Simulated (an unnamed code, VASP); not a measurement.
# Cross-check of SnAs between VASP and the unnamed code

One calculation is typed for both programs; each brings its own data sets and cutoff. How far apart do they land?

Program: the unnamed code. Level of theory: plane waves, with VASP 6.6.1 beside it; zone-centre phonons at PBEsol with D3(BJ) and zone-centre phonons at r2SCAN with rVV10. Results are calculated unless marked as measured.

The database entry behind the starting cell differs from later determinations by our own check (an axis about 0.7 % short against later determinations), so it need not match the best structure at ambient conditions.

### 1. The structure

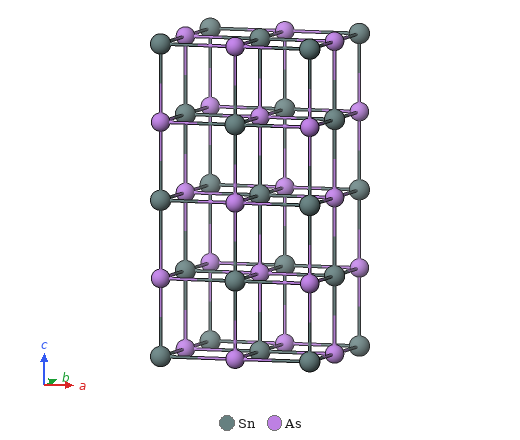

The cell as given, slightly off an axis (tin teal, arsenic purple). 1×1×2 cells are drawn. This picture shows the conventional cell, with its axes. Some periodic images of atoms are drawn too.

### 2. The unnamed code: zone-centre phonons, PBEsol with D3(BJ)

The unnamed code runs on its default PAW (the set named soft_2) files.

Second derivatives magnify differences that forces hide, and they need a tight electronic threshold.

Input file input.yaml:

```yaml
crystal:
  lattice:
    - [0.0, 2.8223487543, 2.8223487543]
    - [2.8223487543, 0.0, 2.8223487543]
    - [2.8223487543, 2.8223487543, 0.0]
  atoms:
    - { symbol: Sn, position: [0.0, 0.0, 0.0] }
    - { symbol: As, position: [0.5, 0.5, 0.5] }
hamiltonian:
  xc: pbesol
  pseudopotentials: { kind: paw }
  dispersion: d3bj
kpoints:
  mp_grid: { grid: [12, 12, 12] }
scf:
  occupations: { method: methfessel_paxton, width: 0.15 }
phonons:
  method: dfpt
  qpoints: [[0, 0, 0]]
```

Launch:

```console
$ dft run input.yaml --threads 4 --pin off --max-ram 9216MiB --backend cpu --events-out ev --progress --plain --runs-dir out
```

Numbers of over 12 decimals in the logs are rounded to 6 here.

Output:

```text
Engine: dft, x86_64-unknown-linux-gnu
Pseudopotentials: kind: paw
Pseudopotential: Sn, paw, valence charge 14, recommended cutoff 420 eV (normal), Sn.paw
Pseudopotential: As, paw, valence charge 15, recommended cutoff 420 eV (normal), As.paw
Functional definition: PBEsol
  exchange = pbesol_x
  correlation = pbesol_c
Crystal: 2 atoms, lattice volume = 44.964 Å³
Basis set: ecut = 420 eV, 893 PW (Γ), exchange–correlation on 54×54×54 points (8 copies of the dense FFT grid, shifted against one another)
Bands: 19, of which v1, the nominal top of the filled ones, is band 15 counted from 1 (14 counted from 0)
Symmetry: 48 space group operations
k-points: 163 of 1728 (irreducible under 8 space group operations, time reversal used)
Non-local potential: Sn, projectors of the file, l = 0: 2, l = 1: 2, l = 2: 2, l = 3: 2
Non-local potential: As, projectors of the file, l = 0: 2, l = 1: 2, l = 2: 3, l = 3: 1
PAW form: soft (Blöchl's): semilocal exchange-correlation on the pseudo side does not see the compensation charge
PAW frozen core: Sn, regenerated for the run's functional, and the local potential with it (the file was generated under x = pbe(κ = 0.804, μ = 0.219515), c = pbe(β = 0.066725))
PAW frozen core: As, regenerated for the run's functional, and the local potential with it (the file was generated under x = pbe(κ = 0.804, μ = 0.219515), c = pbe(β = 0.066725))
PAW one-centre angular grid: Sn, 590 points (default); XC on 64 Gauss nodes
PAW one-centre angular grid: As, 590 points (default); XC on 64 Gauss nodes
Initial density: superposition of atomic densities (neutral atoms: chi_scale 0, normalization atom), corrected by the library's trained network
Initial wavefunctions: pseudopotential atomic-orbital guess
Functional: x = pbesol(κ = 0.804, μ = 0.123457), c = pbesol(β = 0.046)
SCF iter   1: F=—  HF=-10763.796893 eV  |F-HF|=—  |Δ(HF+E_count)|=         —  Δρ=2.82e-3  dr2=4.59e-3  ethr=1.77e-3  ⟨swp⟩=5.1  Hψ=14519  notcnv=0
preconditioner: auto → Kerker (q_TF=auto, 2.536 Å⁻¹)  [metal: Δε(μ)=0.092 eV  Ē_g=18.505 eV  σ=0.150 eV  W_gap=0.47  n_scr=14 (ndim 8)  ℏωp=24.1 eV  f_vac=0.000  D(μ)=0.34/eV (n_scr^D=0)]
SCF iter   2: F=—  HF=-10763.794399 eV  |F-HF|=—  |Δ(HF+E_count)|=   2.49e-3  S|Δr|=    0.00e0  Δρ=1.75e-3  dr2=1.71e-3  ethr=1.58e-5  ⟨swp⟩=2.4  Hψ=6824  notcnv=0
preconditioner: auto → none  [insulator: Δε(μ)=0.101 eV  Ē_g=18.517 eV  σ=0.150 eV  W_gap=0.52  n_scr=14 (ndim 8)  ℏωp=24.1 eV  f_vac=0.000  D(μ)=0.34/eV (n_scr^D=0)  ε∞_Penn≈2.7]
SCF iter   3: F=—  HF=-10763.793969 eV  |F-HF|=—  |Δ(HF+E_count)|=   4.30e-4  S|Δr|=    0.00e0  Δρ=4.98e-4  dr2=5.61e-5  ethr=5.91e-6  ⟨swp⟩=2.0  Hψ=4627  notcnv=0
SCF iter   4: F=—  HF=-10763.793935 eV  |F-HF|=—  |Δ(HF+E_count)|=   3.40e-5  S|Δr|=    0.00e0  Δρ=1.46e-4  dr2=8.05e-6  ethr=1.94e-7  ⟨swp⟩=2.0  Hψ=5436  notcnv=0
SCF iter   5: F=—  HF=-10763.793935 eV  |F-HF|=—  |Δ(HF+E_count)|=   1.48e-7  S|Δr|=    0.00e0  Δρ=4.78e-5  dr2=1.91e-6  ethr=2.78e-8  ⟨swp⟩=3.0  Hψ=5505  notcnv=0
SCF iter   6: F=—  HF=-10763.793935 eV  |F-HF|=—  |Δ(HF+E_count)|=   7.97e-7  S|Δr|=    0.00e0  Δρ=6.33e-6  dr2=2.63e-8  ethr=6.57e-9  ⟨swp⟩=2.1  Hψ=3752  notcnv=0
SCF iter   7: F=—  HF=-10763.793935 eV  |F-HF|=—  |Δ(HF+E_count)|=   1.50e-9  S|Δr|=    0.00e0  Δρ=2.09e-6  dr2=1.17e-9  ethr=9.07e-11  ⟨swp⟩=2.1  Hψ=4957  notcnv=0
SCF iter   8: F=-10763.793935 eV  HF=-10763.793935 eV  |F-HF|=1.82e-12  |Δ(HF+E_count)|=  6.68e-10  S|Δr|=    0.00e0  Δρ=9.58e-8  dr2=2.53e-12  ethr=1.00e-12  ⟨swp⟩=5.4  Hψ=16093  notcnv=0
SCF 1 converged in 8 iterations: F = -10763.793935 eV  dr2 = 2.53e-12
  greatest PAW one-centre occupation: 0.999 electrons in one spin orbital (limit 2), on the As atom at site 1 (counted from 0), in its partial waves of l = 2
DFPT response loops at Γ: preconditioner auto → Kerker (q_TF=auto, 2.536 Å⁻¹) (partly filled bands, converged f_vac=0.000); β = 1.00, the filter's whole step (`scf.mixing.beta` (0.50) is not read by the response loops under this deck's `scf.mixing.preconditioner`; to damp them name `kerker` or `kerker_dos`, under which they read `scf.mixing.beta`, and type it under 1.00, their step now; both keys bind the ground state too); Broyden in place of MSR1
SCF converged after 8 iterations
Stability not checked: this state was not tested for a lower state beside it, because cold or Methfessel-Paxton smearing, or corrected tetrahedra, fill the levels in a way that the test cannot read (fill_not_monotonic; see scf.lower_state_search)
Free energy (F): -10763.793935 eV
Harris-Foulkes:  -10763.793935 eV  (|F-HF|=1.82e-12)
Internal energy: -10763.794342 eV  (E = F + TS)
E sigma→0 (E₀):  -10763.794036 eV
Entropy (-TS):   0.000407 eV (0.204 meV/atom)
Fermi energy:    11.688383 eV
--- Per-component energies (eV) ---
  E_band       = -283.573334
  E_kinetic    = 291.764873
  E_local      = -2413.242214  (includes V_loc(G=0)·N_el)
  E_nonlocal   = -698.674030
  E_hartree    = 1418.912570
  E_xc         = -458.983845
  E_vxc        = -177.553349  (∫ρ·V_xc dr)
  E_paw        = -5858.212772  (= ΣΔE_a)
  E_vpaw       = -123.693801  (= ΣTr[D̂ρ^β])
  E_aug_tail   = 0.000003  (compensation charges beyond the density's cutoff)
  E_ewald      = -3045.789939
  E_disp       = -0.820257  (pairwise vdW)
  E_core_change = 1.251268  (= ΣΔE_core)
  E_smearing   = 0.000407  (= −TS)
  E_closure    = 0.000000  (closes the sum)
  Σ components = -10763.793935   (vs F -10763.793935, Δ=0.00e0)
--- Band table (eV; the first three rows and the last of 163) ---
  k-point 0: bands = [... 11 lower, 9.2262, 10.4737, 10.4737, 10.4737, 17.2729, 17.2729, 17.2729, 17.6224]
  k-point 1: bands = [... 11 lower, 8.3640, 10.4821, 10.4821, 11.1609, 16.6493, 16.6844, 16.6844, 17.6771]
  k-point 2: bands = [... 11 lower, 7.0237, 10.5164, 10.5164, 11.9463, 15.6603, 15.6603, 15.8393, 17.7064]
  k-point 162: bands = [... 11 lower, 4.4148, 6.5332, 6.5332, 12.6159, 13.8652, 17.5972, 17.5972, 20.7990]
--- Phonons (Γ-DFPT): 2 representative perturbations + reference, on 163 of 1728 k-points (Σ response iterations 6) ---
  k mesh reduced under 8 symmetry operations, with k and −k counted as one. Each operation leaves every solved perturbation unchanged. A smaller set is not used because it would not reduce the number of displacements times k-points to solve
  ASR residual: 1.280e-4 → 0.000e0 eV/Å²; symmetrization residual: 1.124e-6 eV/Å²
  pairwise dispersion correction: d3bj (s6 = 1.0, s8 = 2.9491, a1 = 0.4466, a2_bohr = 6.1742), with the weights of each atom's references fixed at the reference crystal's, and the forces and stress that the weights' published response gives there kept as a pressure on the atom's counted neighbours (hamiltonian.dispersion)
  ASR residual per site (eV/Å²): 5.88e-5 1.28e-4
  Γ frequencies (cm⁻¹): 0.00 0.00 0.00 110.25 110.25 110.25
  non-analytic LO–TO correction: not included (Born effective charges unavailable; polar crystals: no LO–TO splitting at Γ)
--- Phonons (arbitrary-q DFPT): 1 explicit q-point ---
  q = [0, 0, 0] (of the zone-centre solve; hermiticity 1.09e-6, symmetrization 1.49e-12): 0.00 0.00 0.00 110.25 110.25 110.25
  sum rule: each row above includes the acoustic sum rule's correction from the zone centre's row sums; it moved no ω² by more than (0.68 cm⁻¹)²
```

Elapsed: 7.6 s, on 4 threads of Intel Xeon Platinum 8488C (Sapphire Rapids), shared host; peak memory 0.77 GiB.

### 3. VASP: zone-centre phonons, PBEsol with D3(BJ)

The same cell, functional, mesh and smearing now go to VASP, with its own data sets and cutoff.

Lines of VASP's logs that name or quote its potential files are left out.

Input file INCAR:

```
SYSTEM = SnAs
PREC = Accurate
ENCUT = 450
EDIFF = 1E-08
NELM = 100
ISMEAR = 1
SIGMA = 0.15
LREAL = .FALSE.
ALGO = Normal
GGA = PS
IVDW = 12
NBANDS = 15
LORBIT = 11
LWAVE = .FALSE.
LCHARG = .FALSE.
KPAR = 2
IBRION = 6
NFREE = 2
POTIM = 0.015
NSW = 1
ISIF = 2
```

Input file POSCAR:

```
SnAs
1.0
    0.0000000000      2.8223487543      2.8223487543
    2.8223487543      0.0000000000      2.8223487543
    2.8223487543      2.8223487543      0.0000000000
Sn As
1 1
Direct
    0.0000000000      0.0000000000      0.0000000000
    0.5000000000      0.5000000000      0.5000000000
```

Input file KPOINTS:

```
Automatic mesh
0
Gamma
12 12 12
0 0 0
```

PAW data sets: Sn_d and As (PBE family, release 64).

Launch:

```console
$ mpirun -np 2 vasp_std
```

Output:

```text
[banner, memory and clock lines left out]
running    2 mpi-ranks, on    1 nodes
 distrk:  each k-point on    1 cores,    2 groups
 distr:  one band on    1 cores,    1 groups

 POSCAR found type information on POSCAR SnAs
 POSCAR found :  2 types and       2 ions
|                                                                             |
|               ----> ADVICE to this user running VASP <----                  |
|                                                                             |
|     You enforced a specific xc type in the INCAR file but a different       |
|     [... a line on the potential file left out ...]
|     I HOPE YOU KNOW WHAT YOU ARE DOING!                                     |
|                                                                             |

 LDA part: xc-table for (Slater+PW92), standard interpolation
 POSCAR, INCAR and KPOINTS ok, starting setup
 FFT: planning ... GRIDC
 FFT: planning ... GRID_SOFT
 FFT: planning ... GRID
 WAVECAR not read
 entering main loop
       N       E                     dE             d eps       ncg     rms          rms(c)
DAV:   1     0.106558050802E+03    0.10656E+03   -0.84565E+03  2230   0.145E+03
DAV:   2    -0.136947291630E+01   -0.10793E+03   -0.10507E+03  2342   0.346E+02
DAV:   3    -0.947329335976E+01   -0.81038E+01   -0.80513E+01  2769   0.838E+01
DAV:   4    -0.964531426505E+01   -0.17202E+00   -0.17199E+00  2482   0.132E+01
DAV:   5    -0.965127704734E+01   -0.59628E-02   -0.59626E-02  3111   0.231E+00    0.293E+00
DAV:   6    -0.954681137531E+01    0.10447E+00   -0.18588E-01  3220   0.495E+00    0.173E+00
DAV:   7    -0.953614334668E+01    0.10668E-01   -0.50060E-02  2951   0.192E+00    0.544E-01
DAV:   8    -0.953497449157E+01    0.11689E-02   -0.44328E-03  2713   0.775E-01    0.689E-02
DAV:   9    -0.953496553813E+01    0.89534E-05   -0.33143E-04  2922   0.226E-01    0.589E-02
DAV:  10    -0.953496495502E+01    0.58311E-06   -0.25183E-05  2609   0.371E-02    0.330E-02
DAV:  11    -0.953496261364E+01    0.23414E-05   -0.85020E-06  3240   0.301E-02    0.481E-03
DAV:  12    -0.953496234452E+01    0.26912E-06   -0.95480E-07  2797   0.105E-02    0.309E-03
DAV:  13    -0.953496232962E+01    0.14900E-07   -0.19571E-08  2321   0.130E-03    0.205E-03
DAV:  14    -0.953496231167E+01    0.17951E-07   -0.73673E-08  2736   0.321E-03    0.234E-04
DAV:  15    -0.953496231433E+01   -0.26589E-08   -0.46033E-09  1507   0.483E-04
   1 F= -.10354978E+02 E0= -.10355104E+02  d E =0.375024E-03
[...]
2 F= -.10354749E+02 E0= -.10354875E+02  d E =0.377673E-03
[...]
3 F= -.10354749E+02 E0= -.10354875E+02  d E =0.377675E-03
[...]
4 F= -.10354743E+02 E0= -.10354869E+02  d E =0.377677E-03
 Finite differences progress:
  Degree of freedom:   2/  2
  Displacement:        1/  2
  Total:               3/  4
 bond charge predicted
       N       E                     dE             d eps       ncg     rms          rms(c)
DAV:   1    -0.953392030888E+01    0.80610E-03   -0.31070E-01  4981   0.224E+00    0.117E-01
DAV:   2    -0.953477138681E+01   -0.85108E-03   -0.97838E-03  5779   0.551E-01    0.470E-02
DAV:   3    -0.953472898073E+01    0.42406E-04   -0.11368E-04  5954   0.726E-02    0.175E-02
DAV:   4    -0.953472686466E+01    0.21161E-05   -0.17593E-05  5877   0.247E-02    0.539E-03
DAV:   5    -0.953472640001E+01    0.46465E-06   -0.21215E-06  5534   0.946E-03    0.678E-04
DAV:   6    -0.953472641701E+01   -0.17003E-07   -0.19784E-07  6286   0.305E-03    0.443E-04
DAV:   7    -0.953472641357E+01    0.34461E-08   -0.65959E-09  4264   0.598E-04
   5 F= -.10354743E+02 E0= -.10354869E+02  d E =0.377668E-03
 Finite differences progress:
  Degree of freedom:   2/  2
  Displacement:        2/  2
  Total:               4/  4
```

Parts of OUTCAR (step 3):

```text
ion  position               nearest neighbor table
   1  0.000  0.000  0.000-   2 2.82   2 2.82   2 2.82   2 2.82   2 2.82   2 2.82
   2  0.500  0.500  0.500-   1 2.82   1 2.82   1 2.82   1 2.82   1 2.82   1 2.82

  LATTYP: Found a face centered cubic cell.
 ALAT       =     5.6446975086

 Subroutine GETGRP returns: Found 48 space group operations
 (whereof 48 operations were pure point group operations)

The static configuration has the point symmetry O_h .

 Found     72 irreducible k-points:

   k-points           NKPTS =     72   k-points in BZ     NKDIM =     72   number of bands    NBANDS=     15

   dimension x,y,z NGX =    28 NGY =   28 NGZ =   28
   dimension x,y,z NGXF=    56 NGYF=   56 NGZF=   56

   ENCUT  =  450.0 eV  33.07 Ry    5.75 a.u.   6.90  6.90  6.90*2*pi/ulx,y,z

   NELECT =      19.0000    total number of electrons

 k-points in reciprocal lattice and weights: Automatic mesh
   0.00000000  0.00000000  0.00000000       0.001
   0.08333333  0.00000000  0.00000000       0.005
   0.16666667  0.00000000  0.00000000       0.005
   0.25000000  0.00000000  0.00000000       0.005
   0.33333333  0.00000000  0.00000000       0.005
   0.41666667  0.00000000  0.00000000       0.005
   0.50000000  0.00000000  0.00000000       0.002
   0.08333333  0.08333333  0.00000000       0.003
   0.16666667  0.08333333  0.00000000       0.014
[...]
-0.33333333  0.50000000  0.16666667       0.007
  -0.25000000  0.50000000  0.25000000       0.003

 Edisp (eV)   -0.82002

 average (electrostatic) potential at core
       1 -99.4665       2 -47.0036

 E-fermi :   7.4924

 k-point     1 :       0.0000    0.0000    0.0000
  band No.  band energies     occupation
    ...
      6      -6.1024      2.00000
      7       5.0448      2.00000
      8       6.2783      2.00000
      9       6.2792      2.00000
     10       6.2792      2.00000
     11      13.0644      0.00000
     12      13.0644      0.00000
     13      13.0752      0.00000
     14      13.4126      0.00000
     15      13.4224      0.00000

 k-point     2 :       0.0833    0.0000    0.0000
  band No.  band energies     occupation
    ...
      6      -6.0150      2.00000
      7       4.1770      2.00000
      8       6.2870      2.00000
      9       6.2876      2.00000
     10       6.9708      2.00001
     11      12.4412      0.00000
     12      12.4816      0.00000
     13      12.4910      0.00000
     14      13.4708      0.00000
     15      13.6469      0.00000

 k-point     3 :       0.1667    0.0000    0.0000
  band No.  band energies     occupation
    ...
      5     -14.0488      2.00000
      6      -5.7555      2.00000
      7       2.8331      2.00000
      8       6.3213      2.00000
      9       6.3219      2.00000
     10       7.7571     -0.03165
     11      11.4586      0.00000
     12      11.4599      0.00000
     13      11.6412      0.00000
     14      13.5023      0.00000
    ...

 Edisp (eV)   -0.82002

  Total       0.00849    -0.00080    -0.00080     0.00000     0.00000    -0.00000
  in kB       0.30235    -0.02833    -0.02833     0.00000     0.00000    -0.00000
  external pressure =        0.08 kB  Pullay stress =        0.00 kB

  energy-cutoff  :      450.00
  volume of cell :       44.96
      direct lattice vectors                 reciprocal lattice vectors
     0.000000000  2.822348754  2.822348754    -0.177157412  0.177157412  0.177157412
     2.822348754  0.000000000  2.822348754     0.177157412 -0.177157412  0.177157412
     2.822348754  2.822348754  0.000000000     0.177157412  0.177157412 -0.177157412

 POSITION                                       TOTAL-FORCE (eV/Angst)
 -----------------------------------------------------------------------------------
      0.00000      0.00000      0.00000        -0.031447      0.000000      0.000000
      2.80735      2.82235      2.82235         0.031447      0.000000      0.000000
 -----------------------------------------------------------------------------------
    total drift:                               -0.000016     -0.000000     -0.000000

  FREE ENERGIE OF THE ION-ELECTRON SYSTEM (eV)
  ---------------------------------------------------
  free  energy   TOTEN  =       -10.3547431500 eV

  energy  without entropy=      -10.3551208178  energy(sigma->0) =      -10.35486904

 Eigenvectors and eigenvalues of the dynamical matrix
 ----------------------------------------------------

   1 f  =    3.333557 THz    20.945354 2PiTHz  111.195480 cm-1    13.786476 meV
             X         Y         Z           dx          dy          dz
      0.000000  0.000000  0.000000     0.000000    0.620163    0.000000
      2.822349  2.822349  2.822349     0.000000   -0.784473    0.000000

   2 f  =    3.333557 THz    20.945354 2PiTHz  111.195480 cm-1    13.786476 meV
             X         Y         Z           dx          dy          dz
      0.000000  0.000000  0.000000    -0.620163    0.000000    0.000000
      2.822349  2.822349  2.822349     0.784473    0.000000    0.000000

   3 f  =    3.333557 THz    20.945354 2PiTHz  111.195480 cm-1    13.786476 meV
             X         Y         Z           dx          dy          dz
      0.000000  0.000000  0.000000     0.000000    0.000000   -0.620163
      2.822349  2.822349  2.822349     0.000000    0.000000    0.784473

   4 f/i=    0.007968 THz     0.050067 2PiTHz    0.265800 cm-1     0.032955 meV
             X         Y         Z           dx          dy          dz
      0.000000  0.000000  0.000000     0.784473    0.000000    0.000000
      2.822349  2.822349  2.822349     0.620163    0.000000    0.000000

   5 f/i=    0.007968 THz     0.050067 2PiTHz    0.265800 cm-1     0.032955 meV
             X         Y         Z           dx          dy          dz
      0.000000  0.000000  0.000000     0.000000   -0.784473    0.000000
      2.822349  2.822349  2.822349     0.000000   -0.620163    0.000000

   6 f/i=    0.007968 THz     0.050067 2PiTHz    0.265800 cm-1     0.032955 meV
             X         Y         Z           dx          dy          dz
      0.000000  0.000000  0.000000     0.000000    0.000000    0.784473
      2.822349  2.822349  2.822349     0.000000    0.000000    0.620163

 ELASTIC MODULI CONTR FROM IONIC RELAXATION (kBar)
 Direction    XX          YY          ZZ          XY          YZ          ZX
 --------------------------------------------------------------------------------
 XX           0.0000      0.0000      0.0000      0.0000      0.0000      0.0000
 YY           0.0000      0.0000      0.0000      0.0000      0.0000      0.0000
 ZZ           0.0000      0.0000      0.0000      0.0000      0.0000      0.0000
 XY           0.0000      0.0000      0.0000      0.0000      0.0000      0.0000
 YZ           0.0000      0.0000      0.0000      0.0000      0.0000      0.0000
 ZX           0.0000      0.0000      0.0000      0.0000      0.0000      0.0000
 --------------------------------------------------------------------------------

 total charge
# of ion       s       p       d       tot
------------------------------------------
    1        1.221   0.982  10.027  12.229
    2        1.265   1.464   0.038   2.767
--------------------------------------------------
tot          2.486   2.446  10.065  14.997

[... 3 further parts left out ...]
```

### 4. Differences

Known differences besides the PAW data sets themselves: the data sets hold 29 valence electrons in the unnamed code (default PAW (the set named soft_2) files) and 19 in VASP; the cutoff is 420 eV in the unnamed code and 450 eV in VASP; the unnamed code makes its cores anew for this functional, VASP keeps those of its PBE data sets; VASP leaves aspherical gradient terms in its spheres out (LASPH is not set), the unnamed code keeps them; the unnamed code takes the dispersion share of the force constants at frozen C6 weights, VASP differentiates the full forces; VASP uses finite displacements, the unnamed code perturbation theory. Total energies have different zeros and are not compared.

Compared:

```tsv
quantity	unnamed code	VASP	difference
mode 4 to 6 (cm⁻¹)	110.2	111.2	-0.85 %
```

[end of part 1 of 2]

[Lines on the potential files, build, host, timing and source positions are cut from VASP's logs without a mark.]

[Logs are printed without paths, hosts, clocks, repeated set-up lines and the standing remarks that a program may print on its own settings, such as how far it seeks lower states.]

[Hosts, paths, dates, database ids (printed as entryN), source tags and the programs' standing remarks are cut or masked in the printed files.]
